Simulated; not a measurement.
CH₄LiN: single-point calculation

- system: CH₄LiN, SMILES [Li][NH]C
- method: RKS r2SCAN-D4/def2-TZVPP

The geometry is a minimum found at another level. The geometry comes from this level: PBE0-D4/def2-TZVP.

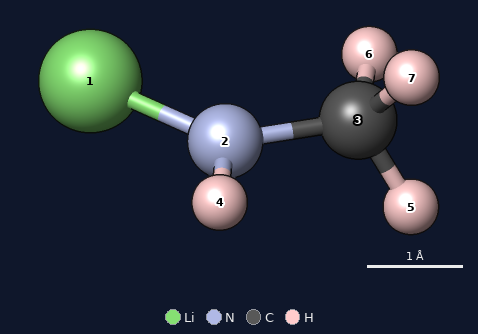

*The structure (ball-and-stick view, seen at a tilt; atoms are numbered from 1 in the order of the input). Sticks mark near contacts.*

Bond lengths as drawn: C–H 1.10 Å, C–N 1.44 Å, H–N 1.01 Å and Li–N 1.73 Å.

**Input file**
```yaml
crystal:
  periodic: [false, false, false]
  atoms:
    - {symbol: Li, position_ang: [-1.994216, -1.043439, 0.496486]}
    - {symbol: N, position_ang: [-0.382045, -0.708824, -0.031355]}
    - {symbol: C, position_ang: [0.382558, 0.515127, -0.016942]}
    - {symbol: H, position_ang: [0.205554, -1.431259, -0.433809]}
    - {symbol: H, position_ang: [0.694492, 0.867228, -1.016747]}
    - {symbol: H, position_ang: [-0.210908, 1.334011, 0.412275]}
    - {symbol: H, position_ang: [1.304564, 0.467155, 0.590081]}
basis:
  gaussian: {orbitals: def2-TZVPP}
hamiltonian: {xc: r2scan, dispersion: d4}
```

Machine: 2 threads of AMD EPYC, 23 GiB of memory available, shared host.

Run as:
```bash
dft run in.yaml --threads 2 --pin off --events-out ev --progress --plain --max-ram 4352MiB
```

**What the program printed**
```
Functional definition: r2SCAN
  name "r2SCAN"
  cite "Furness, Kaplan, Ning, Perdew & Sun, J. Phys. Chem. Lett. 11, 8208 (2020) doi:10.1021/acs.jpclett.0c02405"
  cite "Furness, Kaplan, Ning, Perdew & Sun, J. Phys. Chem. Lett. 11, 9248 (2020) doi:10.1021/acs.jpclett.0c03077"
  parent r2scan
  parameter k0 = 0.174
  parameter k1 = 0.065
  parameter a1 = 4.9479
  exchange = r2scan_x(k0 = k0, k1 = k1, a1 = a1)
  correlation = r2scan_c
716 factors; their error is unknown
mean field evaluation 1: about -2782.4617 eV, gradient 7.8e1 eV
mean field evaluation 2: about -2675.5090 eV, gradient 1.6e2 eV
mean field evaluation 4: about -2794.9831 eV, gradient 1.9e1 eV
mean field evaluation 8: about -2795.8429 eV, gradient 2.2e-1 eV
mean field evaluation 16: about -2795.8288 eV, gradient 4.0e-5 eV
mean field -2795.82878239 eV, -102.7448126721 hartree, gradient 4.0e-5 eV, S^2 0.000000; 0 other end points of the search recorded, 0 dependent functions left out
reference -2795.82879721 eV, -102.7448132168 hartree; 10, 10 occupied and 127, 127 virtual orbitals, 716 factors
Total energy: -2795.84709620 eV, -102.7454856920 hartree
```

**Key numbers**

```tsv
quantity	value
outcome	converged
total energy	−2795.8471 eV
mean-field energy	−2795.8288 eV
dispersion energy	−0.0183 eV
SCF solution under orbital rotations	stable
wall time	1.9 s (CPU time 3.3 s)
peak memory	0.15 GiB
```
